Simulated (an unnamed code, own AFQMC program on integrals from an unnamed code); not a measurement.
# C2 (quintet): quantum Monte Carlo beside coupled cluster, cc-pVTZ

How near does AFQMC come to the top of the ladder for C2 (quintet)?

Program: unnamed code, Gaussian basis, and an in-house AFQMC program on its integrals; all values are calculated. Level of theory: cc-pVTZ, frozen cores. These are calculated values, not measurements.

To be run: PBE (unrestricted); r2SCAN (unrestricted); PBE0 (unrestricted); B3LYP (unrestricted); wB97M-V (unrestricted); CCSD(T) on UHF; B2PLYP (unrestricted); CCSDT(Q) on UHF; CCSD(T) on UHF; CCSD(T) on UHF; Phaseless AFQMC, CISD trial on UHF; Phaseless AFQMC, single-determinant trial on UHF; Free-projection AFQMC, CISD trial on UHF.

7 further runs of the same task are left out: 4 for a known fault of the program, 3 that didn't finish.

## Step 1: The geometry

The geometry is a PBE0/def2-TZVP stationary point (not a proven minimum) of the parent state, kept for this charge and spin.

2 atoms, charge 0, spin multiplicity 5.

Atoms are counted from 1 here; the program's logs count them from 0.

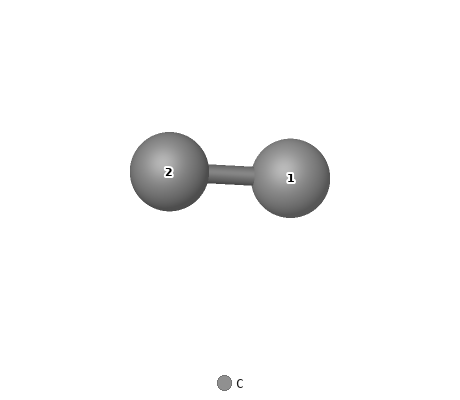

The geometry (carbon grey); atoms are numbered from 1 in the order of the file.

## Step 2: PBE (unrestricted)

The input, in.yaml:

```yaml
crystal:
  periodic: [false, false, false]
  atoms:
    - {symbol: C, position_ang: [0.000000, 0.000000, 0.000000]}
    - {symbol: C, position_ang: [0.000000, 0.000000, 1.301443]}
basis:
  gaussian: {orbitals: cc-pVTZ}
magnetization: {spin_polarized: true, initial_magnetization: 4}
hamiltonian: {xc: {name: PBE}}
output: {orbitals: {seedname: orbitals}}
```

On the command line:

```
dft run in.yaml --threads 1 --pin off --events-out ev --progress --plain --max-ram 5632MiB --backend cpu
```

Log:

```text
Functional definition: PBE
  name "PBE"
  cite "Perdew, Burke & Ernzerhof, Phys. Rev. Lett. 77, 3865 (1996) doi:10.1103/PhysRevLett.77.3865"
  parent pbe
  parameter kappa = 0.804
  parameter beta = 0.06672455060314922
  exchange = pbe_x(kappa = kappa, mu = beta*pi^2/3)
  correlation = pbe_c(beta = beta)
328 factors; their error is unknown
mean field evaluation 1: about -2057.7083 eV, gradient 1.5e1 eV
mean field evaluation 2: about -2058.0379 eV, gradient 1.2e1 eV
mean field evaluation 4: about -2058.9069 eV, gradient 1.3e-1 eV
mean field evaluation 8: about -2058.8973 eV, gradient 9.4e-3 eV
mean field evaluation 16: about -2058.8973 eV, gradient 4.1e-5 eV
mean field evaluation 32: about -2058.8973 eV, gradient 2.1e-6 eV
mean field evaluation 64: about -2058.5123 eV, gradient 5.1e0 eV
mean field -2058.89728371 eV, -75.6630796058 hartree, gradient 5.1e-6 eV, S^2 6.004156; 10 other end points of the search recorded, 0 dependent functions left out
reference -2058.89731161 eV, -75.6630806308 hartree; 8, 4 occupied and 52, 56 virtual orbitals, 328 factors
Total energy: -2058.89731161 eV, -75.6630806308 hartree
```

Wall time 1.7 s (1 thread of AMD EPYC 7R13 (Zen 3), shared host); peak memory 1.6 GiB.

From the report: ⟨S²⟩ of the determinant 6.004 (pure quintet: 6.00).

## Step 3: r2SCAN (unrestricted)

Edit in.yaml of step 2 so:

```diff
@@ -8,3 +8,2 @@
 magnetization: {spin_polarized: true, initial_magnetization: 4}
-hamiltonian: {xc: {name: PBE}}
-output: {orbitals: {seedname: orbitals}}
+hamiltonian: {xc: {name: r2SCAN}}
```

The command is unchanged.

Log (excerpt; [...] marks lines left out):

```text
Functional definition: r2SCAN
  name "r2SCAN"
  cite "Furness, Kaplan, Ning, Perdew & Sun, J. Phys. Chem. Lett. 11, 8208 (2020) doi:10.1021/acs.jpclett.0c02405"
  cite "Furness, Kaplan, Ning, Perdew & Sun, J. Phys. Chem. Lett. 11, 9248 (2020) doi:10.1021/acs.jpclett.0c03077"
  parent r2scan
[...]
328 factors; their error is unknown
[...]
mean field -2060.64680613 eV, -75.7273733686 hartree, gradient 2.7e-5 eV, S^2 6.011454; 10 other end points of the search recorded, 0 dependent functions left out
reference -2060.64681353 eV, -75.7273736405 hartree; 8, 4 occupied and 52, 56 virtual orbitals, 328 factors
Total energy: -2060.64681353 eV, -75.7273736405 hartree
```

Run time: 3.8 s. Hardware: 1 thread of AMD EPYC 7R13 (Zen 3), shared host; peak memory 1.6 GiB.

From the report: ⟨S²⟩ of the determinant 6.011 (pure quintet: 6.00).

## Step 4: PBE0 (unrestricted)

Edit in.yaml of step 3 so:

```diff
@@ -8,2 +8,3 @@
 magnetization: {spin_polarized: true, initial_magnetization: 4}
-hamiltonian: {xc: {name: r2SCAN}}
+hamiltonian: {xc: {name: PBE0}}
+output: {orbitals: {seedname: orbitals}}
```

Same command.

Log:

```text
Functional definition: PBE0
  name "PBE0"
  cite "Adamo & Barone, J. Chem. Phys. 110, 6158 (1999) doi:10.1063/1.478522"
  cite "Perdew, Burke & Ernzerhof, Phys. Rev. Lett. 77, 3865 (1996) doi:10.1103/PhysRevLett.77.3865"
  parent pbe
  parameter a = 0.25
  parameter kappa = 0.804
  parameter beta = 0.06672455060314922
  exchange = (1 - a)*pbe_x(kappa = kappa, mu = beta*pi^2/3) + a*exact_x
  correlation = pbe_c(beta = beta)
346 factors; their error is unknown
mean field evaluation 1: about -2058.5440 eV, gradient 1.1e1 eV
mean field evaluation 2: about -2058.9363 eV, gradient 5.5e0 eV
mean field evaluation 4: about -2059.0940 eV, gradient 6.9e-2 eV
mean field evaluation 8: about -2059.0918 eV, gradient 2.0e-3 eV
mean field evaluation 16: about -2059.0918 eV, gradient 1.8e-5 eV
mean field -2059.09178766 eV, -75.6702274938 hartree, gradient 1.7e-6 eV, S^2 6.005129; 3 other end points of the search recorded, 0 dependent functions left out
reference -2059.09180884 eV, -75.6702282724 hartree; 8, 4 occupied and 52, 56 virtual orbitals, 346 factors
Total energy: -2059.09180884 eV, -75.6702282724 hartree
```

It took 0.97 s on 1 thread of AMD EPYC 7R13 (Zen 3), shared host; peak memory 1.6 GiB.

From the report: ⟨S²⟩ of the determinant 6.005 (pure quintet: 6.00).

## Step 5: B3LYP (unrestricted)

Edit in.yaml of step 4 so:

```diff
@@ -8,3 +8,2 @@
 magnetization: {spin_polarized: true, initial_magnetization: 4}
-hamiltonian: {xc: {name: PBE0}}
-output: {orbitals: {seedname: orbitals}}
+hamiltonian: {xc: {name: B3LYP}}
```

Same command.

Log (excerpt; [...] marks lines left out):

```text
Functional definition: B3LYP
  name "B3LYP"
  cite "Stephens, Devlin, Chabalowski & Frisch, J. Phys. Chem. 98, 11623 (1994) doi:10.1021/j100096a001"
  cite "Becke, Phys. Rev. A 38, 3098 (1988) doi:10.1103/PhysRevA.38.3098"
  cite "Lee, Yang & Parr, Phys. Rev. B 37, 785 (1988) doi:10.1103/PhysRevB.37.785"
  cite "Vosko, Wilk & Nusair, Can. J. Phys. 58, 1200 (1980) doi:10.1139/p80-159"
[...]
328 factors; their error is unknown
[...]
mean field -2061.75376355 eV, -75.7680533037 hartree, gradient 1.0e-5 eV, S^2 6.005484; 1 other end points of the search recorded, 0 dependent functions left out
reference -2061.75394357 eV, -75.7680599192 hartree; 8, 4 occupied and 52, 56 virtual orbitals, 328 factors
Total energy: -2061.75394357 eV, -75.7680599192 hartree
```

It took 0.48 s on 1 thread of AMD EPYC 7R13 (Zen 3), shared host; peak memory 1.6 GiB.

From the report: ⟨S²⟩ of the determinant 6.005 (pure quintet: 6.00).

## Step 6: wB97M-V (unrestricted)

Edit in.yaml of step 5 so:

```diff
@@ -8,2 +8,3 @@
 magnetization: {spin_polarized: true, initial_magnetization: 4}
-hamiltonian: {xc: {name: B3LYP}}
+hamiltonian: {xc: {name: wB97M-V}}
+output: {orbitals: {seedname: orbitals}}
```

Launched as before.

Log (excerpt; [...] marks lines left out):

```text
Functional definition: wB97M-V
  name "wB97M-V"
  cite "Mardirossian & Head-Gordon, J. Chem. Phys. 144, 214110 (2016) doi:10.1063/1.4952647"
  cite "Becke, J. Chem. Phys. 107, 8554 (1997) doi:10.1063/1.475007"
  cite "Vydrov & Van Voorhis, J. Chem. Phys. 133, 244103 (2010) doi:10.1063/1.3521275"
  # Of w^i u^j: cxij and so on, Table III.
[...]
  gx(w, u) = 1 - cx + cx01*u + cx10*w
  gss(w, u) = css00 + css04*u^4 + css10*w + css20*w^2 + css43*w^4*u^3
  gos(w, u) = cos00 + cos10*w + (cos20 + cos21*u)*w^2 + (cos60 + cos61*u)*w^6
[...]
      + integral(e_c_pw_mod_opposite_spin*gos(b97_w_opposite, b97_u_opposite)) + vv10(b, c)
328 factors; their error is unknown
78 factors; integrals over basis functions are off by at most 2.6e-5 eV
[...]
mean field -2060.99703027 eV, -75.7402438686 hartree, gradient 1.8e-5 eV, S^2 6.003783; 1 other end points of the search recorded, 0 dependent functions left out
reference -2060.99705516 eV, -75.7402447832 hartree; 8, 4 occupied and 52, 56 virtual orbitals, 328 factors
Total energy: -2060.99705516 eV, -75.7402447832 hartree
```

Wall time 1.6 s (1 thread of AMD EPYC 7R13 (Zen 3), shared host); peak memory 1.6 GiB.

From the report: ⟨S²⟩ of the determinant 6.004 (pure quintet: 6.00).

## Step 7: CCSD(T) on UHF

Edit in.yaml of step 6 so:

```diff
@@ -8,3 +8,2 @@
 magnetization: {spin_polarized: true, initial_magnetization: 4}
-hamiltonian: {xc: {name: wB97M-V}}
-output: {orbitals: {seedname: orbitals}}
+correlation: {method: ccsd_t, electrons: outside_noble_gas, hamiltonian_folder: ham}
```

On the command line:

```
dft run in.yaml --threads 1 --pin off --events-out ev --progress --plain --max-ram 16896MiB --backend cuda --devices 0, --max-vram 18GiB
```

Log (excerpt; [...] marks lines left out):

```text
Functional definition: HF
  name "HF"
  cite "Fock, Z. Phys. 61, 126 (1930) doi:10.1007/BF01340294"
  parent pbe
[...]
359 factors; integrals over basis functions are off by at most 8.0e-4 eV
[...]
mean field -2051.42438878 eV, -75.3884557824 hartree, gradient 2.8e-6 eV, S^2 6.147523; 19 other end points of the search recorded, 0 dependent functions left out
determinant -2051.42438878 eV, -75.3884557824 hartree, with singles and doubles -2056.76552414 eV, -75.5847388862 hartree
determinant -2051.36081023 eV, -75.3861193137 hartree, with singles and doubles -2056.84524533 eV, -75.5876685860 hartree
determinant -2051.20082788 eV, -75.3802400706 hartree, with singles and doubles -2056.86081967 eV, -75.5882409325 hartree
determinant -2051.08802249 eV, -75.3760945493 hartree, with singles and doubles -2057.02804629 eV, -75.5943863976 hartree
[...]
determinant -2051.20082788 eV, -75.3802400706 hartree, with singles and doubles -2056.92691210 eV, -75.5906697846 hartree
determinant -2051.08802249 eV, -75.3760945493 hartree, with singles and doubles -2056.95315256 eV, -75.5916341037 hartree
determinant -2050.96107887 eV, -75.3714294570 hartree, with singles and doubles -2056.42604261 eV, -75.5722631703 hartree
2 core orbitals not correlated: weight in the atoms' cores, before any rotation towards them, 1.000 or more for the frozen orbitals, at most 0.000 for the correlated occupied ones
reference -2051.08802249 eV, -75.3760945493 hartree; 6, 2 occupied and 52, 56 virtual orbitals, 359 factors
second order -5.11401931 eV of doubles, -0.00000000 eV of singles
cycle   1  -5.55559036 eV  change   -5.8e-1 eV  update   6.5e-2
[...]
cycle  10  -5.86513015 eV  change   -5.6e-6 eV  update   2.8e-6
perturbative correction -0.28895142 eV, -0.0106187688 hartree
WARN: these amplitudes may be one of several solutions (largest doubles amplitude 0.15, level shift 0.98 eV)
Total energy: -2057.24210406 eV, -75.6022528755 hartree
```

Wall time 9 s (1 × NVIDIA H100 80GB HBM3 with 1 thread of AMD EPYC 7R13 (Zen 3), shared host); peak host memory 1.6 GiB.

From the report: ⟨S²⟩ of the determinant 6.017 (pure quintet: 6.00); correlation -6.1541 eV; T1 0.015; largest double amplitude 0.15. The report flags that the cluster equations may have other roots.

This run also writes the integrals to the folder ham.

## Step 8: B2PLYP (unrestricted)

Edit in.yaml of step 7 so:

```diff
@@ -8,2 +8,3 @@
 magnetization: {spin_polarized: true, initial_magnetization: 4}
-correlation: {method: ccsd_t, electrons: outside_noble_gas, hamiltonian_folder: ham}
+hamiltonian: {xc: {name: B2PLYP}}
+correlation: {electrons: outside_noble_gas}
```

On the command line:

```
dft run in.yaml --threads 1 --pin off --events-out ev --progress --plain --max-ram 5632MiB --backend cpu
```

Log (excerpt; [...] marks lines left out):

```text
Functional definition: B2PLYP
  name "B2PLYP"
  cite "Grimme, J. Chem. Phys. 124, 034108 (2006) doi:10.1063/1.2148954"
  cite "Becke, Phys. Rev. A 38, 3098 (1988) doi:10.1103/PhysRevA.38.3098"
  cite "Lee, Yang & Parr, Phys. Rev. B 37, 785 (1988) doi:10.1103/PhysRevB.37.785"
[...]
359 factors; integrals over basis functions are off by at most 8.0e-4 eV
[...]
mean field -2058.15424765 eV, -75.6357735342 hartree, gradient 2.4e-6 eV, S^2 6.008790; 6 other end points of the search recorded, 0 dependent functions left out
2 core orbitals not correlated: weight in the atoms' cores, before any rotation towards them, 1.000 or more for the frozen orbitals, at most 0.000 for the correlated occupied ones
reference -2058.15436362 eV, -75.6357777960 hartree; 6, 2 occupied and 52, 56 virtual orbitals, 359 factors
second order -6.39420723 eV of doubles, -0.00000000 eV of singles
Total energy: -2059.88079958 eV, -75.6992231471 hartree
```

It took 1.2 s on 1 thread of AMD EPYC 7R13 (Zen 3), shared host; peak memory 1.6 GiB.

From the report: ⟨S²⟩ of the determinant 6.009 (pure quintet: 6.00).

## Step 9: CCSDT(Q) on UHF

Edit in.yaml of step 8 so:

```diff
@@ -8,3 +8,2 @@
 magnetization: {spin_polarized: true, initial_magnetization: 4}
-hamiltonian: {xc: {name: B2PLYP}}
-correlation: {electrons: outside_noble_gas}
+correlation: {method: ccsdt_q, electrons: outside_noble_gas}
```

On the command line:

```
dft run in.yaml --threads 1 --pin off --events-out ev --progress --plain --max-ram 16896MiB --backend cuda --devices 0, --max-vram 18GiB
```

Log (excerpt; [...] marks lines left out):

```text
Functional definition: HF
  name "HF"
  cite "Fock, Z. Phys. 61, 126 (1930) doi:10.1007/BF01340294"
  parent pbe
[...]
709 factors; integrals over basis functions are off by at most 1.5e-7 eV
[...]
mean field -2051.42440284 eV, -75.3884562989 hartree, gradient 2.8e-6 eV, S^2 6.147525; 19 other end points of the search recorded, 0 dependent functions left out
determinant -2051.42440284 eV, -75.3884562989 hartree, with singles and doubles -2056.76554721 eV, -75.5847397341 hartree
determinant -2051.36082370 eV, -75.3861198087 hartree, with singles and doubles -2056.84526452 eV, -75.5876692913 hartree
determinant -2051.20083731 eV, -75.3802404174 hartree, with singles and doubles -2056.86084880 eV, -75.5882420029 hartree
determinant -2051.08803441 eV, -75.3760949871 hartree, with singles and doubles -2057.02807562 eV, -75.5943874752 hartree
[...]
determinant -2051.20083731 eV, -75.3802404174 hartree, with singles and doubles -2056.92692844 eV, -75.5906703850 hartree
determinant -2051.08803441 eV, -75.3760949871 hartree, with singles and doubles -2056.95317254 eV, -75.5916348378 hartree
determinant -2050.96108366 eV, -75.3714296332 hartree, with singles and doubles -2056.42605791 eV, -75.5722637324 hartree
[...]
2 core orbitals not correlated: weight in the atoms' cores, before any rotation towards them, 1.000 or more for the frozen orbitals, at most 0.000 for the correlated occupied ones
reference -2051.08803441 eV, -75.3760949871 hartree; 6, 2 occupied and 52, 56 virtual orbitals, 709 factors
second order -5.11403649 eV of doubles, -0.00000000 eV of singles
cycle   1  -5.55560143 eV  change   -5.8e-1 eV  update   7.5e-2
[...]
cycle  15  -6.18902529 eV  change   -4.6e-8 eV  update   2.5e-7
perturbative correction -0.01815512 eV, -0.0006671882 hartree
WARN: these amplitudes may be one of several solutions (largest doubles amplitude 0.18, level shift 0.98 eV)
Total energy: -2057.29521481 eV, -75.6042046595 hartree
```

Wall time 16 s (1 × NVIDIA H100 80GB HBM3 with 1 thread of AMD EPYC 7R13 (Zen 3), shared host); peak host memory 1.6 GiB.

From the report: ⟨S²⟩ of the determinant 6.017 (pure quintet: 6.00); correlation -6.2072 eV; T1 0.016; largest double amplitude 0.18. The report flags that the cluster equations may have other roots.

## Step 10: CCSD(T) on UHF

The input, in.yaml:

```yaml
crystal:
  periodic: [false, false, false]
  atoms:
    - {symbol: C, position_ang: [0.000000, 0.000000, 0.000000]}
    - {symbol: C, position_ang: [0.000000, 0.000000, 1.301443]}
basis:
  gaussian: {orbitals: def2-TZVPP}
magnetization: {spin_polarized: true, initial_magnetization: 4}
correlation: {method: ccsd_t, electrons: outside_noble_gas}
```

Launched as before.

Log (excerpt; [...] marks lines left out):

```text
Functional definition: HF
  name "HF"
  cite "Fock, Z. Phys. 61, 126 (1930) doi:10.1007/BF01340294"
  parent pbe
[...]
395 factors; integrals over basis functions are off by at most 7.9e-4 eV
[...]
mean field -2051.49829748 eV, -75.3911718770 hartree, gradient 2.7e-6 eV, S^2 6.146969; 19 other end points of the search recorded, 0 dependent functions left out
determinant -2051.49829748 eV, -75.3911718770 hartree, with singles and doubles -2056.80666067 eV, -75.5862506260 hartree
determinant -2051.43674886 eV, -75.3889100067 hartree, with singles and doubles -2056.88542525 eV, -75.5891451709 hartree
determinant -2051.27171765 eV, -75.3828452218 hartree, with singles and doubles -2056.89644164 eV, -75.5895500158 hartree
determinant -2051.15935329 eV, -75.3787159077 hartree, with singles and doubles -2057.06272718 eV, -75.5956608966 hartree
[...]
determinant -2051.27171765 eV, -75.3828452218 hartree, with singles and doubles -2056.97105446 eV, -75.5922919865 hartree
determinant -2051.15935329 eV, -75.3787159077 hartree, with singles and doubles -2056.99701638 eV, -75.5932460692 hartree
determinant -2051.03633508 eV, -75.3741950718 hartree, with singles and doubles -2056.48098254 eV, -75.5742821755 hartree
[...]
2 core orbitals not correlated: weight in the atoms' cores, before any rotation towards them, 1.000 or more for the frozen orbitals, at most 0.000 for the correlated occupied ones
reference -2051.15935329 eV, -75.3787159077 hartree; 6, 2 occupied and 54, 58 virtual orbitals, 395 factors
second order -5.07305862 eV of doubles, -0.00000000 eV of singles
cycle   1  -5.54430326 eV  change   -5.3e-1 eV  update   6.6e-2
[...]
cycle   9  -5.83766357 eV  change   -8.4e-7 eV  update   9.3e-6
perturbative correction -0.28791003 eV, -0.0105804985 hartree
WARN: these amplitudes may be one of several solutions (largest doubles amplitude 0.14, level shift 0.37 eV)
Total energy: -2057.28492689 eV, -75.6038265854 hartree
```

It took 14 s on 1 × NVIDIA H100 80GB HBM3 with 1 thread of AMD EPYC 7R13 (Zen 3), shared host; peak host memory 1.6 GiB.

From the report: ⟨S²⟩ of the determinant 6.019 (pure quintet: 6.00); correlation -6.1256 eV; T1 0.016; largest double amplitude 0.14. The report flags that the cluster equations may have other roots.

## Step 11: CCSD(T) on UHF

Edit in.yaml of step 10 so:

```diff
@@ -6,3 +6,3 @@
 basis:
-  gaussian: {orbitals: def2-TZVPP}
+  gaussian: {orbitals: "def2-QZVPP.json"}
 magnetization: {spin_polarized: true, initial_magnetization: 4}
```

The command is unchanged.

Log (excerpt; [...] marks lines left out):

```text
Functional definition: HF
  name "HF"
  cite "Fock, Z. Phys. 61, 126 (1930) doi:10.1007/BF01340294"
  parent pbe
[...]
700 factors; integrals over basis functions are off by at most 9.1e-4 eV
[...]
mean field -2051.58052277 eV, -75.3941936006 hartree, gradient 1.8e-6 eV, S^2 6.148344; 19 other end points of the search recorded, 0 dependent functions left out
determinant -2051.58052277 eV, -75.3941936006 hartree, with singles and doubles -2057.23776839 eV, -75.6020935425 hartree
determinant -2051.51808574 eV, -75.3918990822 hartree, with singles and doubles -2057.32367270 eV, -75.6052504676 hartree
determinant -2051.35385002 eV, -75.3858635308 hartree, with singles and doubles -2057.33254775 eV, -75.6055766199 hartree
determinant -2051.23961601 eV, -75.3816655083 hartree, with singles and doubles -2057.51138798 eV, -75.6121488769 hartree
[...]
determinant -2051.35385002 eV, -75.3858635308 hartree, with singles and doubles -2057.34252846 eV, -75.6059434041 hartree
determinant -2051.23961601 eV, -75.3816655083 hartree, with singles and doubles -2057.36979760 eV, -75.6069455263 hartree
determinant -2051.11935009 eV, -75.3772458173 hartree, with singles and doubles -2056.84020419 eV, -75.5874833275 hartree
2 core orbitals not correlated: weight in the atoms' cores, before any rotation towards them, 1.000 or more for the frozen orbitals, at most 0.000 for the correlated occupied ones
reference -2051.23961601 eV, -75.3816655083 hartree; 6, 2 occupied and 106, 110 virtual orbitals, 700 factors
second order -5.44878240 eV of doubles, -0.00000000 eV of singles
cycle   1  -5.83702495 eV  change   -4.5e-1 eV  update   6.6e-2
[...]
cycle  10  -6.13018209 eV  change   -5.8e-6 eV  update   2.8e-6
perturbative correction -0.31950842 eV, -0.0117417178 hartree
WARN: these amplitudes may be one of several solutions (largest doubles amplitude 0.13, level shift 0.41 eV)
Total energy: -2057.68930652 eV, -75.6186872626 hartree
```

Run time: 16 s. Hardware: 1 × NVIDIA H100 80GB HBM3 with 1 thread of AMD EPYC 7R13 (Zen 3), shared host; peak host memory 1.6 GiB.

From the report: ⟨S²⟩ of the determinant 6.020 (pure quintet: 6.00); correlation -6.4497 eV; T1 0.017; largest double amplitude 0.13. The report flags that the cluster equations may have other roots.

(Part 1 of 2 ends here.)
